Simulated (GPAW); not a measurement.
# Bands by layer and vacuum level of bilayer BN, part 3 of 3

How far below the vacuum do the levels of bilayer BN lie, and where along the normal do they sit?

GPAW 26.7.0; DFT, PBEsol, PAW datasets of GPAW, plane waves, scalar-relativistic.

So far, gap on the k-mesh (eV): step 3 (relaxation) 4.44.

**4. Bands by layer**

The main run: bands along the zone's path, each state's share in the top and middle regions, the DOS and the planar potential.

run.py

```python
import json
import numpy as np
from ase import Atoms
from ase.parallel import paropen
from gpaw import GPAW, PW, FermiDirac, Mixer, MixerDif, setup_paths

setup_paths.insert(0, '.')
atoms = Atoms(['N', 'B', 'N', 'B'],
              cell=[[2.49824, 0.0, 0.0], [-1.24912, 2.163539, 0.0], [0.0, 0.0, 18.31785]],
              scaled_positions=[[0.333394, 0.666607, 0.593848], [0.666747, 0.333286, 0.593673], [0.666606, 0.333393, 0.406152], [0.333253, 0.666714, 0.406327]],
              pbc=(True, True, True))
params = dict(mode=PW(500),
              xc='PBEsol',
              kpts={'size': (12, 12, 1), 'gamma': True},
              occupations=FermiDirac(0.02),
              nbands=-8,
              maxiter=200,
              txt='gs.txt',
              mixer=Mixer(0.05, 8, 80))
atoms.calc = calc = GPAW(**params)
atoms.get_potential_energy()
ef = calc.get_fermi_level()
nk, ns = len(calc.get_ibz_k_points()), calc.get_number_of_spins()
out = dict(free=atoms.get_potential_energy(force_consistent=True), ef=ef, nel=calc.get_number_of_electrons(), cell=atoms.cell[:], frac=atoms.get_scaled_positions(wrap=False),
           eig=[[calc.get_eigenvalues(k, s) for k in range(nk)] for s in range(ns)], forces=atoms.get_forces(apply_constraint=False))
out['v'] = calc.get_electrostatic_potential().mean(axis=(0, 1))
out['site_potential'] = calc.get_atomic_electrostatic_potentials()
dos = calc.dos(shift_fermi_level=False)
e = ef + np.arange(-30, 12, 0.05)
out['e'], out['dos'] = e - ef, dos.raw_dos(e, width=0.12)
kpts = [[0.333333, 0.333333, 0.0], [0.316667, 0.316667, 0.0], [0.3, 0.3, 0.0], [0.283333, 0.283333, 0.0], ..., [0.35, 0.3, 0.0]]  # list cut here
bands = calc.fixed_density(kpts=kpts, symmetry='off', txt='bands.txt', convergence={'bands': -2})
out['band_e'] = [[bands.get_eigenvalues(k, s) for k in range(len(kpts))] for s in range(ns)]
bands.write('bands.gpw', mode='all')
with paropen('out.json', 'w') as f:
    json.dump(out, f, default=lambda a: a.tolist())
```

Launch:

```sh
$ gpaw-setup -f PBEsol N > setup.log
$ gpaw-setup -f PBEsol B > setup.log
$ OMP_NUM_THREADS=1 mpirun -n 4 gpaw python run.py > run.log
```

Numbers of over 12 decimals in the logs are rounded to 6 here.

The log of the run:

```text
__  _  _
 | _ |_)|_||  |
 |__||  | ||/\| - 26.7.0

units:  Angstrom and eV
cores:  4
OpenMP: True

Versions:

Paths:

Git-hashes:

OMP_NUM_THREADS: 1

Environment variables:
  GPAW_CPUPY:          False
  GPAW_DEBUG:          False
  GPAW_MPI_BACKEND:    cgpaw
  GPAW_MPI_OPTIONS:    None
  GPAW_NO_C_EXTENSION: False
  GPAW_NO_GPU_MPI:     False
  GPAW_TRACE:          False
  GPAW_USE_GPUS:       False

Input parameters:
  mode=PW(ecut=500.0),
  kpts=MonkhorstPack(size=(12, 12, 1), gamma=True),
  maxiter=200,
  mixer=Pulay(name='pulay', nmaxold=8, beta=0.05, weight=80, sigma=0.015, g_ss=None),
  nbands=-8,
  occupations=Occupations(name='fermi-dirac', width=0.02, fixmagmom=False),
  xc=XC(name='PBEsol')

Diagonalizing LCAO Hamiltonian
Converting LCAO to pw mode

        N B

        B N

Atoms  # Å, Bohr magnetons
|   | symbol |         x |        y |         z |    initial magnetic moments |
|---|--------|-----------|----------|-----------|-----------------------------|
| 0 |      N |  0.000226 | 1.442230 | 10.878019 | ( 0.0000,  0.0000,  0.0000) |
| 1 |      B |  1.249380 | 0.721077 | 10.874813 | ( 0.0000,  0.0000,  0.0000) |
| 2 |      N |  1.248894 | 0.721309 |  7.439831 | ( 0.0000,  0.0000,  0.0000) |
| 3 |      B | -0.000260 | 1.442462 |  7.443037 | ( 0.0000,  0.0000,  0.0000) |

Unit cell  # Å
| periodic |         x |        y |         z |   lengths |     angles |
|----------|-----------|----------|-----------|-----------|------------|
|      yes |  2.498240 | 0.000000 |  0.000000 |  2.498240 |  90.000000 |
|      yes | -1.249120 | 2.163539 |  0.000000 |  2.498240 |  90.000000 |
|      yes |  0.000000 | 0.000000 | 18.317850 | 18.317850 | 120.000003 |

Number of symmetries: 2
Symmetry operations  # r_c * U_cc + t_c -> r_c
|   | kind |            matrix            |
|---|------|------------------------------|
| 0 |  E   |  1, 0, 0,  0, 1, 0,  0, 0, 1 |
| 1 |  i   | -1, 0, 0,  0,-1, 0,  0, 0,-1 |

BZ-sampling:
  Number of BZ points: 144
  Number of IBZ points: 74

  Monkhorst-Pack size: [12, 12, 1]
  Monkhorst-Pack shift: [0.041667, 0.041667, 0.0]

K-points  # in reciprocal-cell coordinates
|     |                                coordinates |     weight |
|-----|--------------------------------------------|------------|
|   0 | ( -0.00000000,  -0.00000000,   0.00000000) | 0.00694444 |
|   1 | ( -0.00000000,   0.08333333,   0.00000000) | 0.01388889 |
|   2 | ( -0.00000000,   0.16666667,   0.00000000) | 0.01388889 |
|   3 | ( -0.00000000,   0.25000000,   0.00000000) | 0.01388889 |
|   4 | ( -0.00000000,   0.33333333,   0.00000000) | 0.01388889 |
|   5 | ( -0.00000000,   0.41666667,   0.00000000) | 0.01388889 |
|   6 | ( -0.00000000,   0.50000000,   0.00000000) | 0.00694444 |
|   7 | (  0.08333333,  -0.41666667,   0.00000000) | 0.01388889 |
|   8 | (  0.08333333,  -0.33333333,   0.00000000) | 0.01388889 |
|   9 | (  0.08333333,  -0.25000000,   0.00000000) | 0.01388889 |
| ... |                                            |            |
|  73 | (  0.50000000,   0.50000000,   0.00000000) | 0.00694444 |

Plane wave coefficients: 2555
Cutoff: 500.0 eV

Spin-components: 1 (collinear spins)
Bands:           16
Projectors:      20
Spin-degeneracy: 2
Datatype:        complex128

  Storage: CPU
  Wave functions: 47_757_824 bytes (11_939_456 per core)
  Projectors: 68_651_872 bytes (17_162_968 per core)

Parallelization:
  kpt:    4
  domain: 1
  band:   1

Density:
  Valence electrons: 16.0
  Components: 1
  Grid points: [14 14 96]
  Charge: 0.0  # |e|

Potential:
  Grid points: [14 14 96]

species:
  N:
    name:    Nitrogen
    Z:       7.0
    valence: 5
    core:    2
    charge:  0.0  # [|e|]
    compensation charges:
      type: gauss
      rc: 0.18  # [Å]
      lmax: 2
    cutoffs:
      filter: 1.11  # [Å]
      core: 0.96  # [Å]
    projectors
    | kind |    occ | energy [eV] | rcut [Å] |
    |------|--------|-------------|----------|
    |   2s |  2.000 |     -18.455 |    0.603 |
    |   2p |  3.000 |      -7.035 |    0.529 |
    |    s |        |       8.756 |    0.603 |
    |    p |        |      20.177 |    0.529 |
    |    d |        |       0.000 |    0.577 |

    Using partial waves for N as LCAO basis

  B:
    name:    Boron
    Z:       5.0
    valence: 3
    core:    2
    charge:  0.0  # [|e|]
    compensation charges:
      type: gauss
      rc: 0.20  # [Å]
      lmax: 2
    cutoffs:
      filter: 1.14  # [Å]
      core: 1.42  # [Å]
    projectors
    | kind |    occ | energy [eV] | rcut [Å] |
    |------|--------|-------------|----------|
    |   2s |  2.000 |      -9.361 |    0.635 |
    |   2p |  1.000 |      -3.555 |    0.635 |
    |    s |        |      17.850 |    0.635 |
    |    p |        |      23.657 |    0.635 |
    |    d |        |       0.000 |    0.635 |

    Using partial waves for B as LCAO basis

Reference energy: -4283.654871  # eV

eigensolver:
  PPCG
  Converge bands: occupied
  niter=2

density mixing:
  Pulay-Mixer
  Linear mixing parameters: 0.05
  Old densities: 8
  Fourier metric: weight=80, sigma=0.015

occupation numbers:
  Fermi-Dirac:
    width: 0.0200  # eV

poisson solver:
  ecut: 4000.0  # eV

xc functional:
  name: PBEsol with 2 nearest neighbor stencil

Initialization done in: 1.713 s

convergence criteria:
- Maximum [total energy] change in last 3 cyles: 0.0005 eV / valence electron
- Maximum integral of absolute [dens]ity change: 0.0001 electrons / valence electron
- Maximum integral of absolute [eigenst]ate change: 4e-08 eV^2 / valence electron
maximum number of iterations: 200

SCF iterations
|iter     |     time |      energy | eigst |  dens |
|---------|----------|-------------|-------|-------|
|iter:   1|       0s |  -38.489246 | +0.47 |       |
|iter:   2|       0s |  -37.927919 | -1.05 | -0.66 |
|iter:   3|       0s |  -35.681885 | -0.62 | -0.70 |
|iter:   4|       1s |  -35.668964 | -2.41 | -1.17 |
|iter:   5|       1s |  -35.511110 | -1.46 | -1.17 |
|iter:   6|       1s |  -35.493843 | -2.82 | -1.85 |
|iter:   7|       2s |  -35.498652 | -3.26 | -1.85 |
|iter:   8|       2s |  -35.495328c| -3.21 | -2.18 |
|iter:   9|       2s |  -35.495371c| -4.90 | -3.14 |
|iter:  10|       3s |  -35.495355c| -5.98 | -3.06 |
|iter:  11|       3s |  -35.495351c| -5.79 | -3.24 |
|iter:  12|       3s |  -35.495345c| -5.63 | -3.34 |
|iter:  13|       4s |  -35.495345c| -7.57c| -4.45c|

Converged in 13 steps
SCF loop duration: 4.197 s (0.323 s/step)
Energy contributions relative to reference atoms: (reference = -4283.654871)

Energy contributions:
  Kinetic:          30.275644
  Coulomb:         -29.470918
  Zero:             -0.138605
  External:          0.000000
  Xc:              -36.161466
  Entropy:          -0.000000
  Spinorbit:         0.000000
  ----------------------------
  Free energy:     -35.495345
  Extrapolated:    -35.495345

dipole moment: (0.000001, 0.000002, 0.000018)  # |e|*Ang

Fermi level: -1.568
Eigenvalues  # (at kpt = [-0.000, -0.000, 0.000])
| band index |      eig [eV] | occ [0-2] |
|------------|---------------|-----------|
|          0 |       -20.128 |     2.000 |
|          1 |       -20.013 |     2.000 |
|          2 |        -8.100 |     2.000 |
|          3 |        -7.179 |     2.000 |
|          4 |        -3.605 |     2.000 |
|          5 |        -3.604 |     2.000 |
|          6 |        -3.588 |     2.000 |
|          7 |        -3.587 |     2.000 |
|          8 |         2.479 |     0.000 |
|          9 |         3.110 |     0.000 |
|         10 |         3.636 |     0.000 |
|         11 |         5.142 |     0.000 |
|         12 |         5.244 |     0.000 |
|         13 |         7.428 |     0.000 |
|         14 |         8.407 |     0.000 |
|         15 |         9.272 |     0.000 |

Gap: 4.438 eV
Transition (v -> c):
  (s=0, k=52, n=7, [0.33, 0.33, 0.00]) -> (s=0, k=67, n=8, [0.50, -0.00, 0.00])
Direct/indirect transitions are different
Direct gap: 4.661 eV
Transition at: (s=0, k=52, n=7, [0.33, 0.33, 0.00])

Forces  # eV/Ang
|        x |        y |        z |
|----------|----------|----------|
|  0.00170 |  0.00120 | -0.02429 |  # N    0
| -0.00145 | -0.00141 |  0.02220 |  # B    1
| -0.00170 | -0.00120 |  0.02429 |  # N    2
|  0.00145 |  0.00141 | -0.02220 |  # B    3

Force computation time: 0.042  # s
```

Run time: 11 s. Hardware: 4 MPI ranks of AMD EPYC 9R45, shared host; 45 s of CPU time.

Numbers from this step:

```
Fermi energy                     : -1.568 eV
ionisation potential, upper face : 5.903 eV
ionisation potential, lower face : 5.903 eV
gap on the path                  : 4.417 eV
```

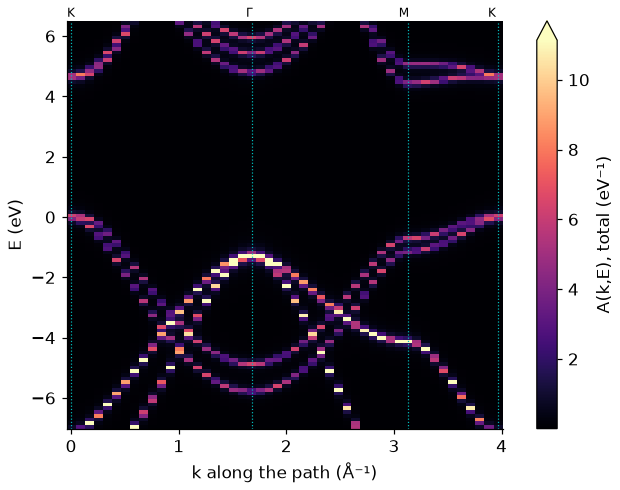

A(k,E), total over k along the path and E. Zero: valence-band maximum.

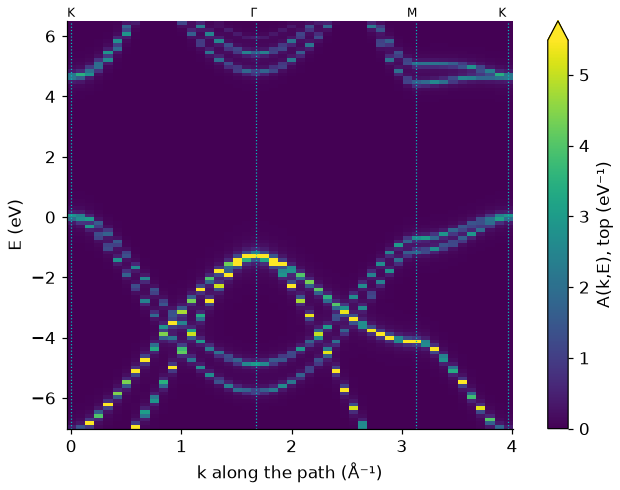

A(k,E), top over k along the path and E. Zero: valence-band maximum.

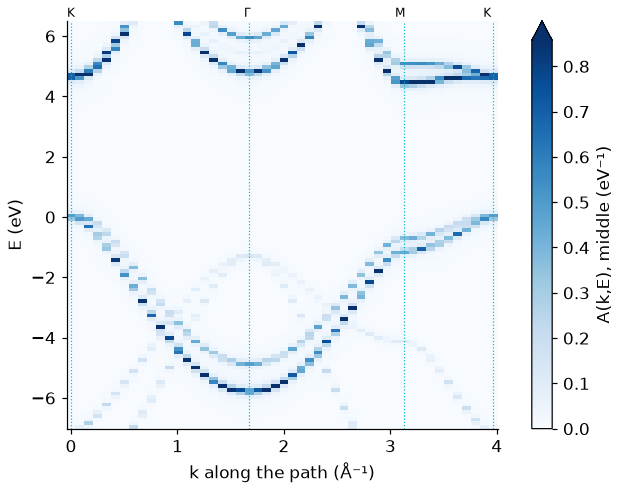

A(k,E), middle over k along the path and E. Zero: valence-band maximum.

Peaks of A(k,E) at the labelled points: for each region the eleven nearest the zero at most, each over 6 % of that point's highest, and the highest may be left out; weight and spread sum the levels within three half widths or 0.3 eV, so near peaks share levels. Peaks of the spectral function:

| point | weight on | E (eV) | A (1/eV) | weight near the peak | rms spread of levels (eV) |
| --- | --- | --- | --- | --- | --- |
| K | total | 0 | 12.65 | 2 | 0 |
| K | total | 4.66 | 12.7 | 2 | 0 |
| K | top | 0 | 5.823 | 0.921 | 0 |
| K | top | 4.66 | 5.483 | 0.864 | 0 |
| K | middle | 0 | 1.004 | 0.159 | 0 |
| K | middle | 4.66 | 1.731 | 0.273 | 0 |
| Γ | total | -5.8 | 6.195 | 1 | 0 |
| Γ | total | -4.88 | 6.157 | 1 | 0 |
| Γ | total | -1.28 | 24.26 | 4 | 0.009 |
| Γ | total | 4.78 | 6.289 | 1 | 0 |
| Γ | total | 5.42 | 6.461 | 1 | 0 |
| Γ | total | 5.94 | 6.376 | 1 | 0 |
| Γ | top | -5.8 | 2.544 | 0.41 | 0 |
| Γ | top | -4.88 | 2.847 | 0.463 | 0 |
| Γ | top | -1.28 | 12.05 | 1.987 | 0.009 |
| Γ | top | 4.78 | 2.252 | 0.358 | 0 |
| Γ | top | 5.42 | 2.54 | 0.396 | 0 |
| Γ | middle | -5.8 | 1.107 | 0.179 | 0 |
| Γ | middle | -4.88 | 0.462 | 0.075 | 0 |
| Γ | middle | -1.28 | 0.154 | 0.025 | 0.008 |
| Γ | middle | 4.78 | 1.078 | 0.173 | 0 |
| Γ | middle | 5.42 | 0.07 | 0.009 | 0 |
| Γ | middle | 5.94 | 0.533 | 0.084 | 0 |
| M | total | -4.14 | 12.12 | 2 | 0.008 |
| M | total | -1.14 | 6.453 | 1 | 0 |
| M | total | -0.7 | 6.267 | 1 | 0 |
| M | total | 4.44 | 6.308 | 1 | 0 |
| M | total | 5.06 | 6.382 | 1 | 0 |
| M | top | -4.14 | 6.007 | 0.991 | 0.008 |
| M | top | -1.14 | 2.857 | 0.442 | 0 |
| M | top | -0.7 | 2.925 | 0.467 | 0 |
| M | top | 4.44 | 2.536 | 0.402 | 0 |
| M | top | 5.06 | 2.825 | 0.443 | 0 |
| M | middle | -4.14 | 0.106 | 0.017 | 0.008 |
| M | middle | -1.14 | 0.739 | 0.115 | 0 |
| M | middle | -0.7 | 0.417 | 0.066 | 0 |
| M | middle | 4.44 | 1.236 | 0.197 | 0 |
| M | middle | 5.06 | 0.733 | 0.114 | 0 |

From the valence-band maximum. The planar mean, electrostatic potential by z:

```csv
z (Å),"planar mean, electrostatic potential (eV)"
0,5.90
2,5.90
4,5.90
6,5.41
8,-4.04
10,2.47
12,4.43
14,5.90
16,5.90
18,5.90
```

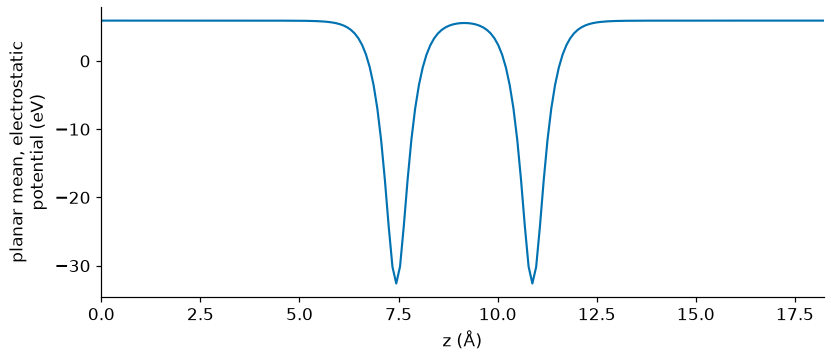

Planar mean, electrostatic potential against z.

The DOS has structure finer than the step of the table below, so its rows give means over 1 eV, whole bins alone (the curve runs from -19.1 to 7.94 eV). Peaks (eV: height): -14.8: 3.40, -8.2: 2.89, -4.3: 3.49, -3.7: 3.31, -2.9: 3.18, 6.8: 2.36, 7.5: 2.77.

The DOS by E, zero at the valence-band maximum; means over each step:

```
E (eV)  DOS (states/eV/cell)
   -18                 0.192
   -17                 0.804
   -16                 0.855
   -15                  1.60
   -14                 0.550
   -13                     0
   -12                     0
   -11                     0
   -10                     0
    -9                 0.561
    -8                  1.36
    -7                 0.762
    -6                 0.954
    -5                  1.53
    -4                  2.30
    -3                  1.52
    -2                  1.36
    -1                  1.27
     0                 0.386
     1                     0
     2                     0
     3                     0
     4                0.0586
     5                  1.35
     6                  1.30
     7                  1.35
```

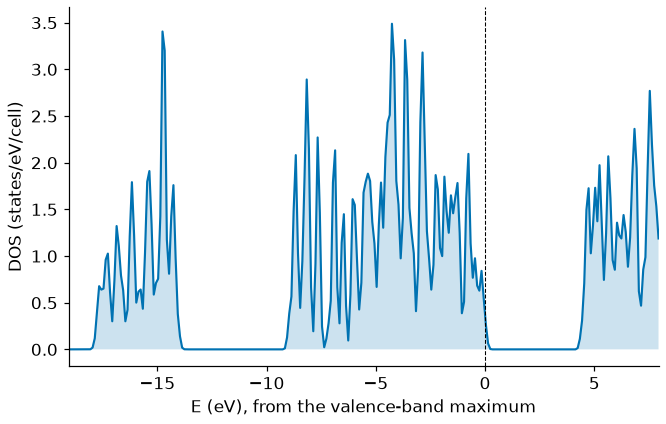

DOS against E.

Electrostatic potential energy averaged over the atom's compensation charge by atom:

```csv
atom,electrostatic potential energy averaged over the atom's compensation charge (eV)
N1,-184
B2,-116
N3,-184
B4,-116
```

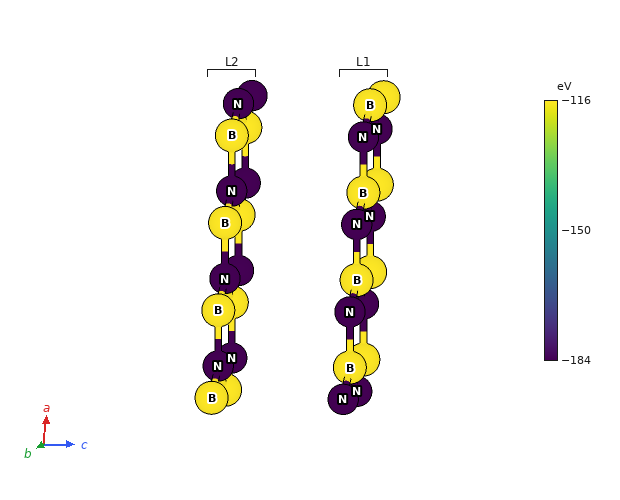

Atoms coloured by electrostatic potential energy averaged over the atom's compensation charge. 4×2×1 cells are drawn.

States with weight above 0.08 nearest the zero at K of the zone, within the window kept, -7.1 to 6.7 eV (levels that the program groups as degenerate share a row):

```
E (eV)  weight, total  weight, top  weight, middle
 -7.15           2.00         0.97            0.05
  0.00           2.00         0.92            0.16
  4.66           2.00         0.86            0.27
```

States with weight above 0.08 nearest the zero at Γ of the zone, within the window kept, -7.1 to 6.7 eV (levels that the program groups as degenerate share a row):

```
E (eV)  weight, total  weight, top  weight, middle
 -5.79           1.00         0.41            0.18
 -4.87           1.00         0.46            0.07
 -1.29           1.00         0.50            0.01
 -1.29           1.00         0.50            0.01
 -1.28           1.00         0.50            0.01
 -1.27           1.00         0.50            0.01
  4.79           1.00         0.36            0.17
  5.42           1.00         0.40            0.01
  5.95           1.00         0.06            0.08
```

States with weight above 0.08 nearest the zero at M of the zone, within the window kept, -7.1 to 6.7 eV (levels that the program groups as degenerate share a row):

| E (eV) | weight, total | weight, top | weight, middle |
| --- | --- | --- | --- |
| -4.13 | 1.00 | 0.49 | 0.01 |
| -4.12 | 1.00 | 0.50 | 0.01 |
| -1.14 | 1.00 | 0.44 | 0.12 |
| -0.70 | 1.00 | 0.47 | 0.07 |
| 4.44 | 1.00 | 0.40 | 0.20 |
| 5.06 | 1.00 | 0.44 | 0.11 |

The largest force component on a free atom is 0.024 eV/Å, so the atoms are at rest for these settings too.

**5. What came out**

| Quantity | Value |
| --- | --- |
| ionisation potential | 5.90 eV |
| electron affinity (Kohn–Sham) | 1.49 eV |

The valence top of bilayer BN lies 5.90 eV below the vacuum and the lowest empty level 1.49 eV. The gap on the path is indirect, from a point between K and Γ to M. The scalar-relativistic gap is 0.30 eV wider than in the crystal as given, the usual direction, since the bands that disperse along the stacking narrow in few sheets; relaxation of the sheet may add to it. The in-plane lattice is the parent's, not this functional's own, and band edges are sensitive to such strain. Where the k-mesh misses a band edge that the path finds, ionisation potential and affinity are moved to the path's edges (step: bands). The affinity uses the Kohn–Sham gap, which is too small, so the true affinity is lower and the true ionisation potential usually higher.

[Logs are printed without paths, hosts, clocks, repeated set-up lines and the standing remarks that a program may print on its own settings, such as how far it seeks lower states.]

[Hosts, paths, dates, database ids (printed as entryN), source tags and the programs' standing remarks are cut or masked in the printed files.]

[Maps of the electrostatic potential energy from the unnamed code leave out the sawtooth potential of an applied field or a dipole correction, so their vacuum need not be flat; work functions include it.]
